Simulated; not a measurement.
## CuSe2O5: parallel and opposed starts

Does CuSe2O5 prefer parallel or opposed moments?

Calculated with an electronic-structure code; PBEsol with U = 6 eV on Cu d; plane-wave spin-polarised DFT, collinear, default PAW files, self-consistent single point.

The experiments to compare with:

For CuSe2O5, monoclinic (single crystal, about 10 mg, 6 K), “Magnetic order and low-energy excitations in the quasi-one-dimensional antiferromagnet CuSe2O5 with staggered fields” (2013, arxiv:1302.0719) gives, by single-crystal neutron diffraction: moment (ordered moment per Cu2+) 0.52 ± 0.02 μB [ordered moment reduced well below 1 muB in a quasi-one-dimensional S=1/2 chain; a and c …].

## Step 1: The starting structure

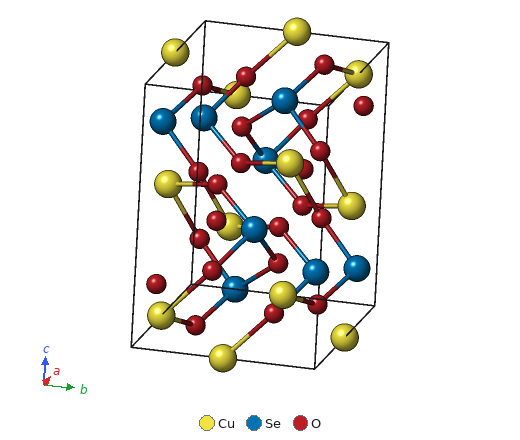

The cell as given, from a free direction (copper yellow, selenium blue, oxygen red). This picture shows the conventional cell, with its axes. Bonds to atoms that aren't drawn are left out. Some periodic images of atoms are drawn too.

## Step 2: Order 1, typed as ferro ++

A self-consistent run from these starting moments shows which magnetic state they lead to.

All moments start parallel, the simplest order.

Contents of input.yaml:

```yaml
crystal:
  lattice:
    - [6.19345, -2.43495, 0.0]
    - [6.19345, 2.43495, 0.0]
    - [-2.9876642322, 0.0, 7.4122284993]
  atoms:
    - { symbol: Cu, position: [0.5, 0.5, 0.5], spin: 1.0 }
    - { symbol: Cu, position: [0.5, 0.5, 0.0], spin: 1.0 }
    - { symbol: Se, position: [0.0754, 0.2044, 0.82983] }
    - { symbol: Se, position: [0.7956, 0.9246, 0.67017] }
    - { symbol: Se, position: [0.9246, 0.7956, 0.17017] }
    - { symbol: Se, position: [0.2044, 0.0754, 0.32983] }
    - { symbol: O, position: [0.118, 0.882, 0.75] }
    - { symbol: O, position: [0.882, 0.118, 0.25] }
    - { symbol: O, position: [0.8503, 0.4009, 0.6593] }
    - { symbol: O, position: [0.5991, 0.1497, 0.8407] }
    - { symbol: O, position: [0.1497, 0.5991, 0.3407] }
    - { symbol: O, position: [0.4009, 0.8503, 0.1593] }
    - { symbol: O, position: [0.8537, 0.3987, 0.9874] }
    - { symbol: O, position: [0.6013, 0.1463, 0.5126] }
    - { symbol: O, position: [0.1463, 0.6013, 0.0126] }
    - { symbol: O, position: [0.3987, 0.8537, 0.4874] }
magnetization:
  spin_polarized: true
kpoints:
  mp_grid: { grid: [8, 8, 4] }
hamiltonian:
  xc: pbesol
  hubbard:
    sites: [{ species: Cu, l: d, u_eff: 6.0 }]
    projectors: ortho-atomic
scf:
  occupations: { method: fermi_dirac, width: 0.05 }
checkpoint:
  write: ground.run
  compress: false
  write_wavefunctions: false
  write_every: 100000
```

The run is started by

```sh
dft run input.yaml --threads 32 --pin off --max-ram 92160MiB --backend cuda --events-out ev --progress --plain --runs-dir out --max-vram 78GiB
```

Numbers of over 12 decimals in the logs are rounded to 6 here.

Output:

```text
Engine: dft, aarch64-unknown-linux-gnu
Pseudopotentials: kind: paw
Pseudopotential: Cu, paw, valence charge 19, recommended cutoff 420 eV (normal), Cu.paw
Pseudopotential: Se, paw, valence charge 16, recommended cutoff 420 eV (normal), Se.paw
Pseudopotential: O, paw, valence charge 6, recommended cutoff 420 eV (normal), O.paw
Functional definition: PBEsol
  exchange = pbesol_x
  correlation = pbesol_c
[...]
Crystal: 16 atoms, lattice volume = 223.564 Å³
Basis set: ecut = 420 eV, 4361 PW (Γ)
Bands: 99, of which v1, the nominal top of the filled ones, is band 81 counted from 1 (80 counted from 0)
Symmetry: 4 space group operations
Space group: C2/c (ITA 15), of the structure as read, at distance tolerance 6.1e-5 Å
Magnetic group: BNS 15.85 (UNI 92), of the structure as read, at distance tolerance 6.1e-5 Å
k-points: 78 of 256
Non-local potential: Cu, projectors of the file, l = 0: 3, l = 1: 2, l = 2: 3, l = 3: 1
Non-local potential: Se, projectors of the file, l = 0: 2, l = 1: 2, l = 2: 3, l = 3: 1
Non-local potential: O, projectors of the file, l = 0: 2, l = 1: 2, l = 2: 1
PAW form: soft (Blöchl's): semilocal exchange-correlation on the pseudo side does not see the compensation charge
PAW frozen core: Cu, regenerated for the run's functional, and the local potential with it (the file was generated under x = pbe(κ = 0.804, μ = 0.219515), c = pbe(β = 0.066725))
PAW frozen core: Se, regenerated for the run's functional, and the local potential with it (the file was generated under x = pbe(κ = 0.804, μ = 0.219515), c = pbe(β = 0.066725))
PAW frozen core: O, regenerated for the run's functional, and the local potential with it (the file was generated under x = pbe(κ = 0.804, μ = 0.219515), c = pbe(β = 0.066725))
PAW one-centre angular grid: Cu, 590 points (default); XC on 64 Gauss nodes
PAW one-centre angular grid: Se, 590 points (default); XC on 64 Gauss nodes
PAW one-centre angular grid: O, 110 points (default); XC on 64 Gauss nodes
Initial density: superposition of atomic densities (chi_scale 0.1, normalization cell, long waves kept (reshape's long-wave potential 0.19 eV rms))
Starting moments: Σ|m| = 2 μB on 2 of 16 sites
Initial wavefunctions: pseudopotential atomic-orbital guess
[...]
Functional: x = pbesol(κ = 0.804, μ = 0.123457), c = pbesol(β = 0.046)
SCF iter   1: F=—  HF=-40476.852877 eV  |F-HF|=—  |Δ(HF+E_count)|=         —  Δρ=1.03e-1 (↑4.05e-2 ↓1.03e-1)  dr2=4.40e1  dr2_m=4.19e0  M=0.121 μB ∫|m|=0.169 μB  β_m=0.30  ethr=3.10e-3  ⟨swp⟩=5.8  Hψ=56451  notcnv=0  defer=108
preconditioner: auto → Kerker (q_TF=auto, 2.586 Å⁻¹)  [metal: Δε(μ)=0.011 eV  Ē_g=14.321 eV  σ=0.050 eV  W_gap=0.06  n_scr=62 (ndim 8)  ℏωp=25.6 eV  f_vac=0.104  D(μ)=3.59/eV (n_scr^D=20)]
spin=Collinear: Kerker preconditioning applied to the charge; magnetization (m = ρ↑ − ρ↓) channel mixes plain (no charge-response kernel on spin).
SCF iter   2: F=—  HF=-40469.824978 eV  |F-HF|=—  |Δ(HF+E_count)|=    7.03e0  Δρ=5.37e-2 (↑3.03e-2 ↓5.37e-2)  dr2=1.57e1  dr2_m=1.81e0  M=0.293 μB ∫|m|=0.340 μB  β_m=0.30  ethr=3.10e-3  ⟨swp⟩=2.6  Hψ=31751  notcnv=0  defer=1714
[...]
SCF iter  15: F=—  HF=-40466.937729 eV  |F-HF|=—  |Δ(HF+E_count)|=   2.73e-3  Δρ=6.06e-3 (↑5.23e-3 ↓6.06e-3)  dr2=2.39e-1  dr2_m=3.63e-4  M=2.000 μB ∫|m|=2.146 μB  β_m=0.30  ethr=4.43e-6  ⟨swp⟩=2.0  Hψ=26610  notcnv=0  defer=1614
Mixer restart at iter 15: flushing history
spin-set hold released at iteration 15 (site moments' squared step at or under half its running peak, from the soft ceiling on): the magnetisation degrees of freedom join the quasi-Newton model from the next iteration; the mixer history was flushed
SCF iter  16: F=—  HF=-40466.927714 eV  |F-HF|=—  |Δ(HF+E_count)|=   1.00e-2  Δρ=2.45e-3 (↑2.45e-3 ↓1.96e-3)  dr2=5.77e-2  dr2_m=1.37e-4  M=2.000 μB ∫|m|=2.144 μB  β_m=0.42  ethr=4.43e-6  ⟨swp⟩=2.2  Hψ=28774  notcnv=0  defer=1614
SCF iter  17: F=—  HF=-40466.930578 eV  |F-HF|=—  |Δ(HF+E_count)|=   2.86e-3  Δρ=2.32e-3 (↑1.45e-3 ↓2.32e-3)  dr2=4.43e-2  dr2_m=4.65e-4  M=2.000 μB ∫|m|=2.147 μB  β_m=0.48  ethr=4.43e-6  ⟨swp⟩=2.0  Hψ=28539  notcnv=0  defer=1602
SCF iter  18: F=—  HF=-40466.921549 eV  |F-HF|=—  |Δ(HF+E_count)|=   9.03e-3  Δρ=6.52e-4 (↑6.52e-4 ↓4.63e-4)  dr2=4.70e-3  dr2_m=8.17e-5  M=2.000 μB ∫|m|=2.148 μB  β_m=0.74  ethr=4.43e-6  ⟨swp⟩=2.0  Hψ=27600  notcnv=0  defer=1604
SCF iter  19: F=—  HF=-40466.922545 eV  |F-HF|=—  |Δ(HF+E_count)|=   9.97e-4  Δρ=6.73e-4 (↑2.47e-4 ↓6.73e-4)  dr2=1.29e-3  dr2_m=2.04e-4  M=2.000 μB ∫|m|=2.147 μB  β_m=0.87  ethr=2.90e-6  ⟨swp⟩=2.0  Hψ=25005  notcnv=0  defer=1604
SCF iter  20: F=—  HF=-40466.923026 eV  |F-HF|=—  |Δ(HF+E_count)|=   4.81e-4  Δρ=2.70e-4 (↑2.18e-4 ↓2.70e-4)  dr2=4.49e-4  dr2_m=2.51e-5  M=2.000 μB ∫|m|=2.148 μB  β_m=0.84  ethr=7.96e-7  ⟨swp⟩=2.0  Hψ=21602  notcnv=0  defer=1604
[...]
iter 27 met the thresholds in force, and the SCF goes on: an eigenvalue changes by 0.57 meV, over its tolerance of 0.50 meV (output.eigenvalues, Limitations)
SCF iter  27: F=-40466.922962 eV  HF=-40466.922962 eV  |F-HF|=7.71e-9  |Δ(HF+E_count)|=   6.83e-8  Δρ=1.77e-6 (↑1.21e-6 ↓1.77e-6)  dr2=3.75e-8  dr2_m=5.55e-10  M=2.000 μB ∫|m|=2.149 μB  β_m=0.85  ethr=6.17e-11  ⟨swp⟩=1.0  Hψ=42205  notcnv=0
SCF iter  28: F=-40466.922962 eV  HF=-40466.922962 eV  |F-HF|=2.55e-10  |Δ(HF+E_count)|=   4.17e-9  Δρ=1.34e-6 (↑6.45e-7 ↓1.34e-6)  dr2=8.63e-9  dr2_m=6.21e-10  M=2.000 μB ∫|m|=2.149 μB  ethr=2.32e-11  ⟨swp⟩=1.0  Hψ=35835  notcnv=0
SCF 1 converged in 28 iterations: F = -40466.922962 eV  dr2 = 8.63e-9
  greatest PAW one-centre occupation: 1.000 electrons in one spin orbital (limit 2), on the Cu atom at site 1 (counted from 0), in its partial waves of l = 0
SCF converged after 28 iterations
an eigenvalue changed by more than its tolerance at an iteration that met the thresholds in force, so the SCF went on 1 time: the last check found none over its tolerance
Magnetization: 2.0000 μB (82.0000 up, 80.0000 down)
Absolute magnetization: 2.1220 μB (∫|ρ↑−ρ↓|, with the PAW one-centre terms)
Spin contamination: 0.0032 ħ² per cell (⟨S²⟩ above its minimum at these occupations)
Per-site moments (μB) at R_I (Å): [(0.628481, 0.799626), (0.628481, 0.799626), (0.00653987, 0.685548), (0.00653987, 0.685548), (0.00653987, 0.685548), (0.00653987, 0.685548), (0.015945, 0.757622), (0.015945, 0.757622), (0.061478, 0.685548), (0.061478, 0.685548), (0.061478, 0.685548), (0.061478, 0.685548), (0.061362, 0.690286), (0.061362, 0.690286), (0.061362, 0.690286), (0.06136241151 [...]
Free energy (F): -40466.922962 eV
Harris-Foulkes:  -40466.922962 eV  (|F-HF|=2.55e-10)
Internal energy: -40466.922951 eV  (E = F + TS)
E sigma→0 (E₀):  -40466.922956 eV
Entropy (-TS):   -0.000011 eV (-0.001 meV/atom)
Fermi energy:    6.696434 eV
--- Per-component energies (eV) ---
  E_band       = -3034.028346
  E_kinetic    = 2800.313357
  E_local      = -26284.335921  (includes V_loc(G=0)·N_el)
  E_nonlocal   = -1067.573653
  E_hartree    = 11763.083087
  E_xc         = -1305.874864
  E_vxc        = -1539.713125  (∫ρ·V_xc dr)
  E_hubbard    = 1.791977  (on-site DFT+U / exact-exchange correction)
  E_vhub       = -52.535729  (the Hubbard potential's part of the band-sum identity)
  E_paw        = -12265.882093  (= ΣΔE_a)
  E_vpaw       = -416.370061  (= ΣTr[D̂ρ^β])
  E_aug_tail   = 0.023028  (compensation charges beyond the density's cutoff)
  E_ewald      = -14113.266954
  E_core_change = 4.799085  (= ΣΔE_core)
  E_smearing   = -0.000011  (= −TS)
  E_closure    = 0.000000  (closes the sum)
  Σ components = -40466.922962   (vs F -40466.922962, Δ=0.00e0)
Occupation matrices written to <dir>
```

It took 7.6 s on 1 × NVIDIA GB200 with 32 threads of Arm Neoverse V2, shared host; peak memory 1.5 GiB.

Site moment by atom:

| atom | site moment (μB) |
| --- | --- |
| Cu1 | 0.628 |
| Cu2 | 0.628 |
| Se3 | 0.007 |
| Se4 | 0.007 |
| Se5 | 0.007 |
| Se6 | 0.007 |
| O7 | 0.016 |
| O8 | 0.016 |
| O9 | 0.061 |
| O10 | 0.061 |
| O11 | 0.061 |
| O12 | 0.061 |
| O13 | 0.061 |
| O14 | 0.061 |
| O15 | 0.061 |
| O16 | 0.061 |

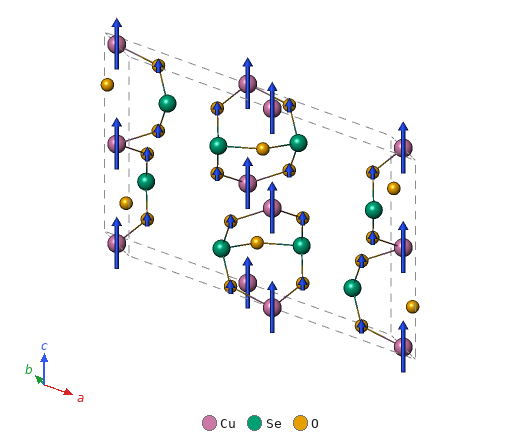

Site moment as arrows, the longest 0.628 μB. Up and down stand for the sign. Arrows give size and sign along the axis of quantisation, drawn up and down the page. Each arrow also spans its atom, so small moments look longer than they are. Bonds to atoms that aren't drawn are left out. Some periodic images of atoms are drawn too.

The run ends ferromagnetic, with moments up to 0.628 μB.

## Step 3: Order 2, typed as antiferro +−

Opposed moments come next; the k mesh has the same density, so that energies compare.

To compare like with like, the orbital state of the lowest run so far is carried over.

input.yaml: that of step 2 with these lines changed.

```diff
@@ -7,3 +7,3 @@
     - { symbol: Cu, position: [0.5, 0.5, 0.5], spin: 1.0 }
-    - { symbol: Cu, position: [0.5, 0.5, 0.0], spin: 1.0 }
+    - { symbol: Cu, position: [0.5, 0.5, 0.0], spin: -1.0 }
     - { symbol: Se, position: [0.0754, 0.2044, 0.82983] }
@@ -29,3 +29,34 @@
   hubbard:
-    sites: [{ species: Cu, l: d, u_eff: 6.0 }]
+    occupation_matrices:
+      a0_more:
+        matrix:
+          - [0.9946, -0.0013, 0.002, 0.0018, 0.0031]
+          - [-0.0013, 0.9929, 0.0041, 0.0017, -0.0014]
+          - [0.002, 0.0041, 0.9927, -0.0007, 0.0012]
+          - [0.0018, 0.0017, -0.0007, 0.9951, -0.0015]
+          - [0.0031, -0.0014, 0.0012, -0.0015, 0.9906]
+      a0_less:
+        matrix:
+          - [0.9275, 0.0779, -0.06, 0.0406, 0.1534]
+          - [0.0779, 0.8985, 0.0784, -0.0439, -0.1792]
+          - [-0.06, 0.0784, 0.9344, 0.0351, 0.1406]
+          - [0.0406, -0.0439, 0.0351, 0.9729, -0.088]
+          - [0.1534, -0.1792, 0.1406, -0.088, 0.6543]
+      a1_more:
+        matrix:
+          - [0.9946, -0.0013, -0.002, 0.0018, -0.0031]
+          - [-0.0013, 0.9929, -0.0041, 0.0017, 0.0014]
+          - [-0.002, -0.0041, 0.9927, 0.0007, 0.0012]
+          - [0.0018, 0.0017, 0.0007, 0.9951, 0.0015]
+          - [-0.0031, 0.0014, 0.0012, 0.0015, 0.9906]
+      a1_less:
+        matrix:
+          - [0.9275, 0.0779, 0.06, 0.0406, -0.1534]
+          - [0.0779, 0.8985, -0.0784, -0.0439, 0.1792]
+          - [0.06, -0.0784, 0.9344, -0.0351, 0.1406]
+          - [0.0406, -0.0439, -0.0351, 0.9729, 0.088]
+          - [-0.1534, 0.1792, 0.1406, 0.088, 0.6543]
+    sites:
+      - { site: 0, l: d, u_eff: 6.0, starting_ns: [{ spin: up, occupation_matrix: a0_more }, { spin: down, occupation_matrix: a0_less }] }
+      - { site: 1, l: d, u_eff: 6.0, starting_ns: [{ spin: up, occupation_matrix: a1_less }, { spin: down, occupation_matrix: a1_more }] }
     projectors: ortho-atomic
@@ -33,2 +64,3 @@
   occupations: { method: fermi_dirac, width: 0.05 }
+  lower_state_search: "off"
 checkpoint:
```

Output:

```text
[...]
concurrent solve slots: 30 of 32 are kept, ahead of what memory takes: no pass of the eigensolver takes more rounds on 30
device memory: the entry about to start is reckoned to put 21.1 GiB on a device that reports 182.5 GiB free (of which the cap on the GPU budget leaves the run 78.0 GiB)
GPU FFT provider: cuFFT
GPU libraries: cuBLAS 13.8.1, cuFFT 12.4.0, cuSOLVER 12.3.2
GPU matrix products: emulated (plane waves: as basis.precision tells), large ones in fixed point in workspaces of 1.00 GiB
Crystal: 16 atoms, lattice volume = 223.564 Å³
Basis set: ecut = 420 eV, 4361 PW (Γ)
Bands: 99, of which v1, the nominal top of the filled ones, is band 81 counted from 1 (80 counted from 0)
Symmetry: 2 space group operations
[...]
k-points: 132 of 256
[...]
Starting moments: Σ|m| = 2 μB on 2 of 16 sites
Starting magnetic order: altermagnet, d-wave, bulk spin-momentum locking; spin-degenerate plane through Γ normal to [1 -1 0] of the run's lattice
[...]
GPU buffer pool allocated for 109350 grid points (all kernels)
GPU transforms: local potential and band sums: pruned to the plane-wave sphere, on 45×45×54
[...]
SCF iter   1: F=—  HF=-40475.334369 eV  |F-HF|=—  |Δ(HF+E_count)|=         —  Δρ=7.42e-2 (↑7.42e-2 ↓7.42e-2)  dr2=4.07e1  dr2_m=3.50e0  M=-0.000 μB ∫|m|=0.527 μB  β_m=0.30  ethr=3.10e-3  ⟨swp⟩=5.8  Hψ=95071  notcnv=0  defer=233
[...]
SCF iter   2: F=—  HF=-40469.283346 eV  |F-HF|=—  |Δ(HF+E_count)|=    6.05e0  Δρ=3.20e-2 (↑3.20e-2 ↓3.20e-2)  dr2=1.06e1  dr2_m=4.35e-1  M=-0.000 μB ∫|m|=1.477 μB  β_m=0.30  ethr=3.10e-3  ⟨swp⟩=2.5  Hψ=53592  notcnv=0  defer=2902
[...]
spin=Collinear: Resta preconditioning applied to the charge; magnetization (m = ρ↑ − ρ↓) channel mixes plain (no charge-response kernel on spin).
SCF iter   3: F=—  HF=-40467.333275 eV  |F-HF|=—  |Δ(HF+E_count)|=    1.95e0  Δρ=1.94e-2 (↑1.94e-2 ↓1.94e-2)  dr2=3.58e0  dr2_m=2.13e-1  M=-0.000 μB ∫|m|=1.543 μB  β_m=0.30  ethr=3.10e-3  ⟨swp⟩=2.2  Hψ=40820  notcnv=0  defer=2760
[...]
SCF iter   7: F=—  HF=-40466.936289 eV  |F-HF|=—  |Δ(HF+E_count)|=   5.39e-3  Δρ=1.24e-3 (↑1.24e-3 ↓1.24e-3)  dr2=3.89e-3  dr2_m=1.11e-3  M=0.000 μB ∫|m|=1.916 μB  β_m=0.30  ethr=6.56e-5  ⟨swp⟩=2.0  Hψ=35230  notcnv=0  defer=2724
[...]
spin-set hold released at iteration 7 (site moments contracting): the magnetisation degrees of freedom join the quasi-Newton model from the next iteration; the mixer history was flushed
SCF iter   8: F=—  HF=-40466.952583 eV  |F-HF|=—  |Δ(HF+E_count)|=   1.63e-2  Δρ=6.49e-4 (↑6.49e-4 ↓6.49e-4)  dr2=3.29e-3  dr2_m=3.46e-5  M=0.000 μB ∫|m|=1.928 μB  β_m=0.65  ethr=2.40e-6  ⟨swp⟩=2.0  Hψ=51370  notcnv=0  defer=2720
[...]
SCF iter  16: F=-40466.975867 eV  HF=-40466.975867 eV  |F-HF|=9.98e-9  |Δ(HF+E_count)|=   1.21e-7  Δρ=3.67e-6 (↑1.92e-6 ↓3.67e-6)  dr2=5.19e-8  dr2_m=3.76e-9  M=0.000 μB ∫|m|=1.954 μB  ethr=6.17e-11  ⟨swp⟩=3.0  Hψ=64816  notcnv=0
SCF 1 converged in 16 iterations: F = -40466.975867 eV  dr2 = 5.19e-8
[...]
SCF converged after 16 iterations
Magnetization: 0.0000 μB (81.0000 up, 81.0000 down)
Absolute magnetization: 1.9306 μB (∫|ρ↑−ρ↓|, with the PAW one-centre terms)
[...]
Per-site moments (μB) at R_I (Å): [(0.605098, 0.799626), (-0.605085, 0.799626), (1.9002898745317784e-5, 0.685548), (-1.9341908461134315e-5, 0.685548), (1.9002898745433312e-5, 0.685548), (-1.9341908461082907e-5, 0.685548), (-3.8818874944821135e-7, 0.757622), (-3.8818874949541755e-7, 0.757622), (0.051723, 0.685548), (-0.051725, 0.685548), (0.051723, 0.685548), (-0.051725, 0.685548), (-0.051672, 0.690286), (0.051671, 0.690286), (-0.051672, 0.690286), (0.051671, 0.690286)]
Free energy (F): -40466.975867 eV
[...]
Internal energy: -40466.975867 eV  (E = F + TS)
E sigma→0 (E₀):  -40466.975867 eV
Entropy (-TS):   -0.000000 eV (-0.000 meV/atom)
Fermi energy:    6.620921 eV
[...]
--- Specified on-site occupations, and those of the state reported ---
  electrons in the specified blocks: 18.7070 specified, 18.7426 found
  site 1 (l=d) ↑: largest change of an orbital's occupation 0.0212; electrons 4.3876 specified, 4.4076 found; spectral distance 0.0201
  site 0 (l=d) ↓: largest change of an orbital's occupation 0.0212; electrons 4.3876 specified, 4.4076 found; spectral distance 0.0201
[...]
Occupation matrices written to <dir>
```

Wall time 6.8 s (1 × NVIDIA GB200 with 32 threads); peak memory 1.9 GiB; 91 s of CPU time.

Site moment by atom:

| atom | site moment (μB) |
| --- | --- |
| Cu1 | 0.605 |
| Cu2 | -0.605 |
| Se3 | 0.000 |
| Se4 | 0.000 |
| Se5 | 0.000 |
| Se6 | 0.000 |
| O7 | 0.000 |
| O8 | 0.000 |
| O9 | 0.052 |
| O10 | -0.052 |
| O11 | 0.052 |
| O12 | -0.052 |
| O13 | -0.052 |
| O14 | 0.052 |
| O15 | -0.052 |
| O16 | 0.052 |

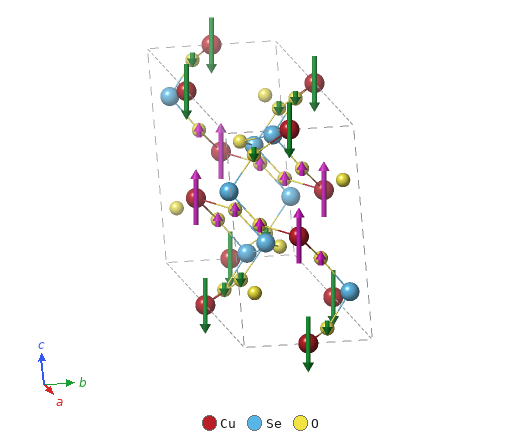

Site moment as arrows, the longest 0.605 μB. Up and down stand for the sign. Arrows give size and sign along the axis of quantisation, drawn up and down the page. Each arrow also spans its atom, so small moments look longer than they are. The two directions have two colours. Bonds to atoms that aren't drawn are left out. Some periodic images of atoms are drawn too.

The run ends antiferromagnetic, with moments up to 0.605 μB, 3.31 meV an atom below the first run in free energy.

[end of part 1 of 2]

[Logs and program files are shortened in this print: banners, set-up blocks, solver, clock and traceback lines can be left out without a mark of their own.]

[Logs are printed without paths, hosts, clocks, repeated set-up lines and the standing remarks that a program may print on its own settings, such as how far it seeks lower states.]

[Hosts, paths, dates, database ids (printed as entryN), source tags and the programs' standing remarks are cut or masked in the printed files.]

[Where a cell is said to come from a database of computed structures, the database is the Materials Project.]
